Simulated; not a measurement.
Molecular dynamics, with input and output: BSiF5 (part 1 of 2)

System: BSiF5, SMILES FB(F)[Si](F)(F)F.
Method: RKS PBE-d3bj/6-31G*.

The geometry comes from this level: PBE0-D4/def2-TZVP.

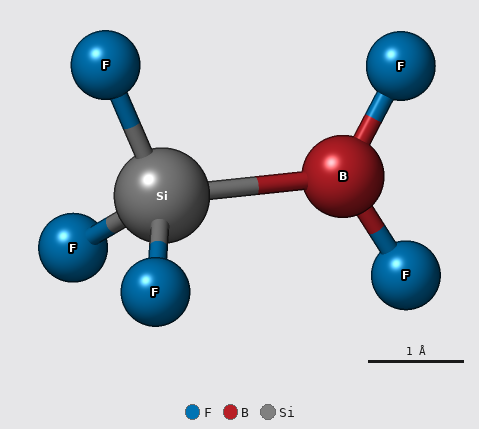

**Figure 1.** The input geometry (ball-and-stick view, seen at a tilt). Bond lengths as drawn: B–F 1.31 Å, B–Si 2.03 Å and F–Si 1.58 Å.

### Input file
```yaml
crystal:
  periodic: [false, false, false]
  atoms:
    - {symbol: F, position_ang: [1.469266, -1.460997, 0.776055]}
    - {symbol: B, position_ang: [0.242220, -1.067565, 0.528319]}
    - {symbol: F, position_ang: [-0.742054, -1.862341, 0.880138]}
    - {symbol: Si, position_ang: [-0.141811, 0.709409, -0.369609]}
    - {symbol: F, position_ang: [-0.923841, 0.494661, -1.721967]}
    - {symbol: F, position_ang: [-1.026970, 1.625639, 0.559672]}
    - {symbol: F, position_ang: [1.184490, 1.493195, -0.698208]}
basis:
  gaussian: {orbitals: "6-31G*"}
hamiltonian: {xc: {name: PBE}, dispersion: d3bj}
md: {timestep: 2 fs, n_steps: 50, ensemble: nvt_langevin, temperature: 1000, initial_velocities: maxwell_boltzmann, friction: 0.01, seed: 982}
```

Run as:
```bash
dft run in.yaml --threads 4 --pin off --events-out ev --progress --plain --max-ram 10444MiB
```

### Log
```
Functional definition: PBE
  name "PBE"
  cite "Perdew, Burke & Ernzerhof, Phys. Rev. Lett. 77, 3865 (1996) doi:10.1103/PhysRevLett.77.3865"
  parent pbe
  parameter kappa = 0.804
  parameter beta = 0.06672455060314922
  exchange = pbe_x(kappa = kappa, mu = beta*pi^2/3)
  correlation = pbe_c(beta = beta)
975 factors; their error is unknown
mean field evaluation 1: about -22123.1532 eV, gradient 5.7e1 eV
mean field evaluation 2: about -22111.2196 eV, gradient 1.1e2 eV
mean field evaluation 4: about -22127.5973 eV, gradient 1.3e0 eV
mean field evaluation 8: about -22127.6018 eV, gradient 3.2e-2 eV
mean field evaluation 16: about -22127.5215 eV, gradient 1.6e-4 eV
mean field -22127.52153228 eV, -813.1714177385 hartree, gradient 9.2e-6 eV, S^2 0.000000; 0 other end points of the search recorded, 0 dependent functions left out
the calculation of the forces begins
reference -22127.52156592 eV, -813.1714189749 hartree; 32, 32 occupied and 77, 77 virtual orbitals, 975 factors
md step     0: t =     0.00 fs  T =   857.1 K  F+E_penalty+E_count = -22127.63796449 eV  E_kin = 0.775560 eV  (26 SCF iters)
these checks for a lower state are left out or cut short: starts, cluster_reference, orbital_swaps, neighbouring_geometries, increment
975 factors; their error is unknown
mean field -22127.53911357 eV, -813.1720638392 hartree, gradient 6.1e-6 eV, S^2 0.000000; 0 other end points of the search recorded, 0 dependent functions left out
the calculation of the forces begins
reference -22127.53914723 eV, -813.1720650758 hartree; 32, 32 occupied and 77, 77 virtual orbitals, 975 factors
md step     1: t =     2.00 fs  T =   751.0 K  F+E_penalty+E_count = -22127.65494891 eV  E_kin = 0.679502 eV  (30 SCF iters, 3 dispersion substeps)
[... from here on the SCF iterations and repeated set-up lines of each step are left out, up to the last step ...]
md step     2: t =     4.00 fs  T =   865.5 K  F+E_penalty+E_count = -22127.64262097 eV  E_kin = 0.783094 eV  (29 SCF iters, 3 dispersion substeps)
md step     3: t =     6.00 fs  T =   834.2 K  F+E_penalty+E_count = -22127.60051763 eV  E_kin = 0.754786 eV  (30 SCF iters, 3 dispersion substeps)
md step     4: t =     8.00 fs  T =   700.8 K  F+E_penalty+E_count = -22127.53368425 eV  E_kin = 0.634117 eV  (30 SCF iters, 3 dispersion substeps)
md step     5: t =    10.00 fs  T =   661.2 K  F+E_penalty+E_count = -22127.44863950 eV  E_kin = 0.598257 eV  (30 SCF iters, 3 dispersion substeps)
md step     6: t =    12.00 fs  T =   530.8 K  F+E_penalty+E_count = -22127.35223260 eV  E_kin = 0.480283 eV  (30 SCF iters, 3 dispersion substeps)
md step     7: t =    14.00 fs  T =   398.4 K  F+E_penalty+E_count = -22127.26666970 eV  E_kin = 0.360438 eV  (30 SCF iters, 3 dispersion substeps)
md step     8: t =    16.00 fs  T =   318.1 K  F+E_penalty+E_count = -22127.21798946 eV  E_kin = 0.287833 eV  (29 SCF iters, 3 dispersion substeps)
md step     9: t =    18.00 fs  T =   320.6 K  F+E_penalty+E_count = -22127.21121016 eV  E_kin = 0.290066 eV  (30 SCF iters, 3 dispersion substeps)
md step    10: t =    20.00 fs  T =   318.2 K  F+E_penalty+E_count = -22127.21976316 eV  E_kin = 0.287921 eV  (29 SCF iters, 3 dispersion substeps)
md step    11: t =    22.00 fs  T =   283.9 K  F+E_penalty+E_count = -22127.21634166 eV  E_kin = 0.256847 eV  (29 SCF iters, 3 dispersion substeps)
md step    12: t =    24.00 fs  T =   285.7 K  F+E_penalty+E_count = -22127.21174519 eV  E_kin = 0.258530 eV  (30 SCF iters, 3 dispersion substeps)
md step    13: t =    26.00 fs  T =   253.5 K  F+E_penalty+E_count = -22127.21108303 eV  E_kin = 0.229372 eV  (30 SCF iters, 3 dispersion substeps)
md step    14: t =    28.00 fs  T =   435.1 K  F+E_penalty+E_count = -22127.22313394 eV  E_kin = 0.393711 eV  (29 SCF iters, 3 dispersion substeps)
md step    15: t =    30.00 fs  T =   503.0 K  F+E_penalty+E_count = -22127.25289444 eV  E_kin = 0.455120 eV  (30 SCF iters, 3 dispersion substeps)
md step    16: t =    32.00 fs  T =   481.5 K  F+E_penalty+E_count = -22127.28516307 eV  E_kin = 0.435665 eV  (30 SCF iters, 3 dispersion substeps)
md step    17: t =    34.00 fs  T =   475.8 K  F+E_penalty+E_count = -22127.31817407 eV  E_kin = 0.430552 eV  (28 SCF iters, 3 dispersion substeps)
md step    18: t =    36.00 fs  T =   556.3 K  F+E_penalty+E_count = -22127.35881950 eV  E_kin = 0.503325 eV  (30 SCF iters, 3 dispersion substeps)
md step    19: t =    38.00 fs  T =   748.0 K  F+E_penalty+E_count = -22127.40120238 eV  E_kin = 0.676772 eV  (30 SCF iters, 3 dispersion substeps)
md step    20: t =    40.00 fs  T =   711.4 K  F+E_penalty+E_count = -22127.42521698 eV  E_kin = 0.643712 eV  (29 SCF iters, 3 dispersion substeps)
md step    21: t =    42.00 fs  T =   762.5 K  F+E_penalty+E_count = -22127.43531366 eV  E_kin = 0.689884 eV  (28 SCF iters, 3 dispersion substeps)
md step    22: t =    44.00 fs  T =   807.2 K  F+E_penalty+E_count = -22127.43599381 eV  E_kin = 0.730397 eV  (28 SCF iters, 3 dispersion substeps)
md step    23: t =    46.00 fs  T =   878.2 K  F+E_penalty+E_count = -22127.42632286 eV  E_kin = 0.794596 eV  (28 SCF iters, 3 dispersion substeps)
md step    24: t =    48.00 fs  T =   827.4 K  F+E_penalty+E_count = -22127.41409931 eV  E_kin = 0.748632 eV  (28 SCF iters, 3 dispersion substeps)
md step    25: t =    50.00 fs  T =   902.0 K  F+E_penalty+E_count = -22127.40749033 eV  E_kin = 0.816182 eV  (28 SCF iters, 3 dispersion substeps)
md step    26: t =    52.00 fs  T =   934.1 K  F+E_penalty+E_count = -22127.38523408 eV  E_kin = 0.845147 eV  (29 SCF iters, 3 dispersion substeps)
md step    27: t =    54.00 fs  T =   843.7 K  F+E_penalty+E_count = -22127.34541045 eV  E_kin = 0.763427 eV  (28 SCF iters, 3 dispersion substeps)
md step    28: t =    56.00 fs  T =   849.0 K  F+E_penalty+E_count = -22127.31970231 eV  E_kin = 0.768224 eV  (29 SCF iters, 3 dispersion substeps)
md step    29: t =    58.00 fs  T =   855.1 K  F+E_penalty+E_count = -22127.31129546 eV  E_kin = 0.773682 eV  (29 SCF iters, 3 dispersion substeps)
md step    30: t =    60.00 fs  T =   937.3 K  F+E_penalty+E_count = -22127.28896533 eV  E_kin = 0.848065 eV  (30 SCF iters, 3 dispersion substeps)
md step    31: t =    62.00 fs  T =   756.0 K  F+E_penalty+E_count = -22127.23149157 eV  E_kin = 0.684049 eV  (29 SCF iters, 3 dispersion substeps)
md step    32: t =    64.00 fs  T =   661.4 K  F+E_penalty+E_count = -22127.15711390 eV  E_kin = 0.598469 eV  (30 SCF iters, 3 dispersion substeps)
md step    33: t =    66.00 fs  T =   681.1 K  F+E_penalty+E_count = -22127.08363930 eV  E_kin = 0.616267 eV  (30 SCF iters)
md step    34: t =    68.00 fs  T =   695.8 K  F+E_penalty+E_count = -22127.00861798 eV  E_kin = 0.629587 eV  (30 SCF iters)
md step    35: t =    70.00 fs  T =   741.0 K  F+E_penalty+E_count = -22126.92569115 eV  E_kin = 0.670494 eV  (30 SCF iters)
md step    36: t =    72.00 fs  T =   687.1 K  F+E_penalty+E_count = -22126.85461430 eV  E_kin = 0.621675 eV  (29 SCF iters)
md step    37: t =    74.00 fs  T =   680.0 K  F+E_penalty+E_count = -22126.80984812 eV  E_kin = 0.615238 eV  (28 SCF iters)
md step    38: t =    76.00 fs  T =   661.1 K  F+E_penalty+E_count = -22126.78554277 eV  E_kin = 0.598186 eV  (30 SCF iters)
md step    39: t =    78.00 fs  T =   680.8 K  F+E_penalty+E_count = -22126.78960447 eV  E_kin = 0.616040 eV  (30 SCF iters)
md step    40: t =    80.00 fs  T =   650.6 K  F+E_penalty+E_count = -22126.81893512 eV  E_kin = 0.588648 eV  (30 SCF iters)
md step    41: t =    82.00 fs  T =   753.4 K  F+E_penalty+E_count = -22126.87930363 eV  E_kin = 0.681736 eV  (30 SCF iters)
md step    42: t =    84.00 fs  T =   820.4 K  F+E_penalty+E_count = -22126.94984742 eV  E_kin = 0.742359 eV  (30 SCF iters)
md step    43: t =    86.00 fs  T =   875.5 K  F+E_penalty+E_count = -22126.98381837 eV  E_kin = 0.792200 eV  (30 SCF iters)
md step    44: t =    88.00 fs  T =   942.4 K  F+E_penalty+E_count = -22126.97465521 eV  E_kin = 0.852686 eV  (29 SCF iters)
md step    45: t =    90.00 fs  T =  1110.4 K  F+E_penalty+E_count = -22126.92926064 eV  E_kin = 1.004756 eV  (29 SCF iters)
md step    46: t =    92.00 fs  T =  1093.7 K  F+E_penalty+E_count = -22126.88575827 eV  E_kin = 0.989641 eV  (29 SCF iters, 3 dispersion substeps)
md step    47: t =    94.00 fs  T =  1019.0 K  F+E_penalty+E_count = -22126.85506429 eV  E_kin = 0.921971 eV  (29 SCF iters, 3 dispersion substeps)
md step    48: t =    96.00 fs  T =   989.1 K  F+E_penalty+E_count = -22126.81801021 eV  E_kin = 0.894979 eV  (28 SCF iters, 3 dispersion substeps)
md step    49: t =    98.00 fs  T =  1019.2 K  F+E_penalty+E_count = -22126.76897575 eV  E_kin = 0.922151 eV  (29 SCF iters, 3 dispersion substeps)
these checks for a lower state are left out or cut short: starts, cluster_reference, orbital_swaps, neighbouring_geometries, increment
975 factors; their error is unknown
mean field -22126.60903054 eV, -813.1378839180 hartree, gradient 2.1e-5 eV, S^2 0.000000; 0 other end points of the search recorded, 0 dependent functions left out
the calculation of the forces begins
reference -22126.60906397 eV, -813.1378851467 hartree; 32, 32 occupied and 77, 77 virtual orbitals, 975 factors
975 factors; their error is unknown
mean field evaluation 416: about -22126.6856 eV, gradient 4.4e-1 eV
mean field -22126.60903054 eV, -813.1378839180 hartree, gradient 2.1e-5 eV, S^2 0.000000; 1 other end points of the search recorded, 0 dependent functions left out
the calculation of the forces begins
reference -22126.60906397 eV, -813.1378851467 hartree; 32, 32 occupied and 77, 77 virtual orbitals, 975 factors
md step    50: t =   100.00 fs  T =   999.6 K  F+E_penalty+E_count = -22126.72762116 eV  E_kin = 0.904457 eV  (28 SCF iters, 3 dispersion substeps)
```

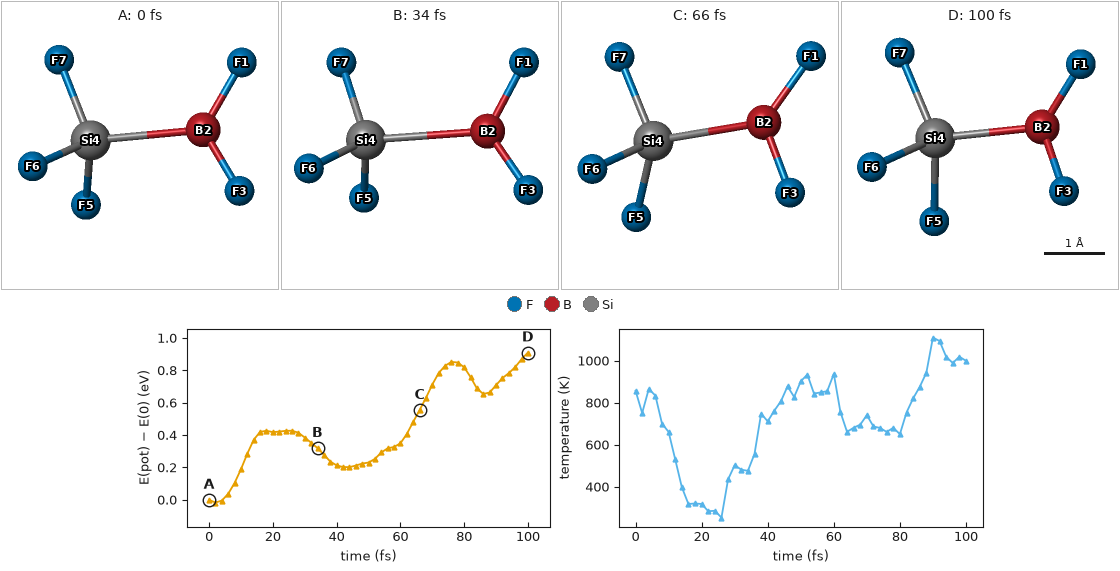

**Figure 2.** Frames of the molecular dynamics (ball-and-stick, seen at a tilt) above the curves, on which the letters mark them. The trajectory kept here has 51 frames over 100 fs. The temperature starts at 857 K, ranges from 254 to 1110 K and averages 840 K over the second half. The potential energy ends 0.910 eV above its first value. After an unweighted best fit of the last frame on the first, the root-mean-square displacement is 0.20 Å.

```
Total energy: -22126.72765460 eV, -813.1422432718 hartree
Atom 0 at     1.410716    -1.470278     0.800438 Å, force     2.924378    -1.027468     1.164809 eV/Å
Atom 1 at     0.424961    -1.070207     0.115546 Å, force    -2.148914    -0.231230     0.433184 eV/Å
Atom 2 at    -0.700368    -1.753149     0.236846 Å, force    -0.726324    -0.912100    -0.378994 eV/Å
Atom 3 at     0.029903     0.680873    -0.486181 Å, force    -3.359126     3.075723    -0.237611 eV/Å
Atom 4 at    -0.793469     0.456445    -1.929659 Å, force     1.510002     0.695381     1.209403 eV/Å
Atom 5 at    -1.217051     1.468619     0.425211 Å, force     2.249036    -1.464639    -1.366021 eV/Å
Atom 6 at     1.309356     1.653185    -0.250477 Å, force    -0.449052    -0.135667    -0.824770 eV/Å
Dipole moment:     0.321760    -0.296480    -0.057318 e Å
```

### Trajectory as extended XYZ (Å, eV, eV/Å), 28 of the 51 frames kept, from step=0 to step=50
```
7
Properties=species:S:1:pos:R:3:forces:R:3 step=0 time_fs=0.0 energy=-22127.63796 temperature=857.1
F     1.4693   -1.4610    0.7761    0.7616  -0.1936   0.1288
B     0.2422   -1.0676    0.5283   -0.1087   0.6275  -0.3158
F    -0.7421   -1.8623    0.8801   -0.6329  -0.4322   0.1872
Si   -0.1418    0.7094   -0.3696    0.2160  -1.1537   0.5814
F    -0.9238    0.4947   -1.7220   -0.6314  -0.1932  -1.0896
F    -1.0270    1.6256    0.5597   -0.7150   0.7258   0.7647
F     1.1845    1.4932   -0.6982    1.1105   0.6195  -0.2568
7
Properties=species:S:1:pos:R:3:forces:R:3 step=2 time_fs=4.0 energy=-22127.64262 temperature=865.5
F     1.4710   -1.4629    0.7660    1.0349  -0.4492   0.2970
B     0.2421   -1.0935    0.5544   -1.3219   0.9483  -0.6253
F    -0.7641   -1.9107    0.8706    0.2304   0.1092   0.0174
Si   -0.1529    0.7381   -0.3576    0.8231  -1.0754   0.5577
F    -0.8978    0.5032   -1.7415   -0.5332  -0.0421  -0.5860
F    -1.0569    1.6437    0.5972   -0.1722   0.3743   0.1270
F     1.2170    1.4930   -0.7386   -0.0612   0.1350   0.2122
7
Properties=species:S:1:pos:R:3:forces:R:3 step=4 time_fs=8.0 energy=-22127.53368 temperature=700.8
F     1.4738   -1.4763    0.7605    0.3347  -0.2434   0.2257
B     0.2300   -1.1031    0.5715   -1.4425   0.3801  -0.5678
F    -0.7881   -1.9553    0.8569    0.9955   0.7758  -0.1454
Si   -0.1706    0.7582   -0.3475    1.3222  -0.5637   0.1128
F    -0.8712    0.5171   -1.7752   -0.3774   0.0784   0.1484
F    -1.0888    1.6659    0.6321    0.3533  -0.0664  -0.5122
F     1.2424    1.4988   -0.7812   -1.1859  -0.3609   0.7386
7
Properties=species:S:1:pos:R:3:forces:R:3 step=6 time_fs=12.0 energy=-22127.35223 temperature=530.8
F     1.4714   -1.4968    0.7617   -0.7293   0.2455   0.0145
B     0.2091   -1.0969    0.5717   -0.8938  -0.7168  -0.1836
F    -0.8067   -1.9899    0.8487    1.4914   1.4527  -0.3375
Si   -0.1850    0.7721   -0.3343    1.1997   0.0084  -0.6074
F    -0.8480    0.5402   -1.8119   -0.1914   0.1498   1.0319
F    -1.1167    1.6921    0.6644    0.8376  -0.5413  -1.0572
F     1.2499    1.5031   -0.8141   -1.7142  -0.5983   1.1393
7
Properties=species:S:1:pos:R:3:forces:R:3 step=7 time_fs=14.0 energy=-22127.26667 temperature=398.4
F     1.4675   -1.5051    0.7636   -1.0731   0.4320  -0.0911
B     0.1984   -1.0971    0.5636   -0.5864  -1.0168   0.0091
F    -0.8103   -2.0025    0.8435    1.5247   1.6075  -0.4079
Si   -0.1905    0.7798   -0.3296    1.0923   0.1244  -0.9373
F    -0.8385    0.5547   -1.8280   -0.1412   0.1663   1.3604
F    -1.1312    1.6999    0.6746    0.9978  -0.6789  -1.2127
F     1.2488    1.5065   -0.8262   -1.8141  -0.6345   1.2795
7
Properties=species:S:1:pos:R:3:forces:R:3 step=9 time_fs=18.0 energy=-22127.21121 temperature=320.6
F     1.4539   -1.5154    0.7659   -0.9457   0.3491  -0.1433
B     0.1853   -1.1268    0.5451   -0.4124  -0.3062   0.0087
F    -0.8128   -2.0168    0.8287    1.1694   1.2512  -0.3716
Si   -0.2026    0.7951   -0.3265    0.8887  -0.2717  -1.1680
F    -0.8246    0.5800   -1.8498   -0.1976   0.1828   1.6191
F    -1.1538    1.7067    0.6845    1.1046  -0.7299  -1.3145
F     1.2306    1.5064   -0.8385   -1.6071  -0.4753   1.3696
```

Cost: a run of the calculation behind this (7 atoms in its input) took 26 s of wall time on 4 threads of Intel Xeon 6975P-C. The host was shared with other jobs. The program was a development build.
